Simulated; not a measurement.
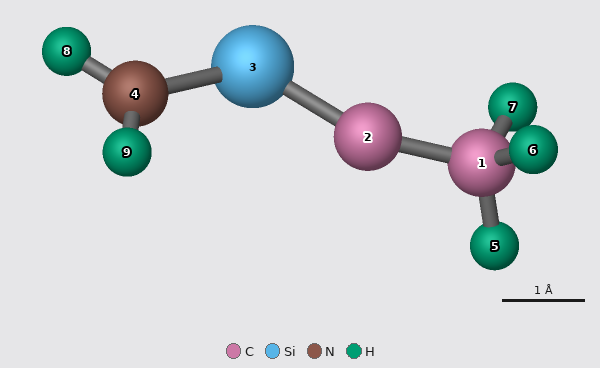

The structure as given in the input (ball-and-stick view, seen at a tilt; atoms are numbered from 1 in the order of the input). Bond lengths as drawn: C–C 1.45 Å, C–H 1.10 Å, C–Si 1.67 Å, H–N 1.00 Å and N–Si 1.70 Å.

Single-point calculation of C₂H₅NSi

System: C₂H₅NSi.
Method: RKS wB97M-V/def2-TZVPP.

The geometry is a minimum found at another level. The geometry comes from this level: PBE0-D4/def2-TZVP.

**The input**
```yaml
crystal:
  periodic: [false, false, false]
  atoms:
    - {symbol: C, position_ang: [0.938488, 1.348621, -1.002156]}
    - {symbol: C, position_ang: [0.218602, 0.337277, -0.258653]}
    - {symbol: Si, position_ang: [-1.119619, -0.598441, 0.099244]}
    - {symbol: N, position_ang: [-1.110015, -1.748237, 1.355498]}
    - {symbol: H, position_ang: [1.808579, 0.955305, -1.542272]}
    - {symbol: H, position_ang: [1.243766, 2.205140, -0.388404]}
    - {symbol: H, position_ang: [0.261069, 1.750528, -1.768762]}
    - {symbol: H, position_ang: [-1.918241, -2.307525, 1.557016]}
    - {symbol: H, position_ang: [-0.322630, -1.942679, 1.948480]}
basis:
  gaussian: {orbitals: def2-TZVPP}
hamiltonian: {xc: {name: wB97M-V}}
```

Run as:
```bash
dft run in.yaml --threads 2 --pin off --events-out ev --progress --plain --max-ram 4352MiB
```

**Output**
```
Functional definition: wB97M-V
  name "wB97M-V"
  cite "Mardirossian & Head-Gordon, J. Chem. Phys. 144, 214110 (2016) doi:10.1063/1.4952647"
  cite "Becke, J. Chem. Phys. 107, 8554 (1997) doi:10.1063/1.475007"
  cite "Vydrov & Van Voorhis, J. Chem. Phys. 133, 244103 (2010) doi:10.1063/1.3521275"
  # Of w^i u^j: cxij and so on, Table III.
  parameter omega = 0.3/bohr
  parameter cx = 0.15
  parameter cx01 = 1.007
  parameter cx10 = 0.259
  parameter css00 = 0.443
  parameter css04 = -1.437
  parameter css10 = -4.535
  parameter css20 = -3.390
  parameter css43 = 4.278
  parameter cos00 = 1.000
  parameter cos10 = 1.358
  parameter cos20 = 2.924
  parameter cos21 = -8.812
  parameter cos60 = -1.390
  parameter cos61 = 9.142
  parameter b = 6.0
  parameter c = 0.01
  gx(w, u) = 1 - cx + cx01*u + cx10*w
  gss(w, u) = css00 + css04*u^4 + css10*w + css20*w^2 + css43*w^4*u^3
  gos(w, u) = cos00 + cos10*w + (cos20 + cos21*u)*w^2 + (cos60 + cos61*u)*w^6
  exchange = spin_sum(e_x_unif_sr(omega)*gx(b97_w, b97_u_x)) + cx*exact_x_sr(omega) + exact_x_lr(omega)
  correlation = spin_sum(e_c_pw_mod_same_spin*gss(b97_w, b97_u_same))
      + integral(e_c_pw_mod_opposite_spin*gos(b97_w_opposite, b97_u_opposite)) + vv10(b, c)
1101 factors; their error is unknown
265 factors; integrals over basis functions are off by at most 1.1e-5 eV
mean field evaluation 1: about -11509.4151 eV, gradient 6.6e1 eV
mean field evaluation 2: about -11504.4000 eV, gradient 7.6e1 eV
mean field evaluation 4: about -11519.2901 eV, gradient 6.3e0 eV
mean field evaluation 8: about -11519.4197 eV, gradient 1.3e-1 eV
mean field evaluation 16: about -11519.4208 eV, gradient 3.8e-4 eV
mean field -11519.42083002 eV, -423.3309073594 hartree, gradient 4.2e-5 eV, S^2 0.000000; 0 other end points of the search recorded, 0 dependent functions left out
reference -11519.42087692 eV, -423.3309090828 hartree; 19, 19 occupied and 186, 186 virtual orbitals, 1101 factors
Total energy: -11519.42087692 eV, -423.3309090828 hartree
```

**Summary**

| quantity | value |
| --- | --- |
| outcome | converged |
| total energy | −11519.4209 eV |
| SCF solution under orbital rotations | stable |
| hardware | 2 threads of Arm Neoverse V2, 23 GiB of memory available, shared host |
| wall time | 8.5 s (CPU time 16 s) |
| peak memory | 0.4 GiB |
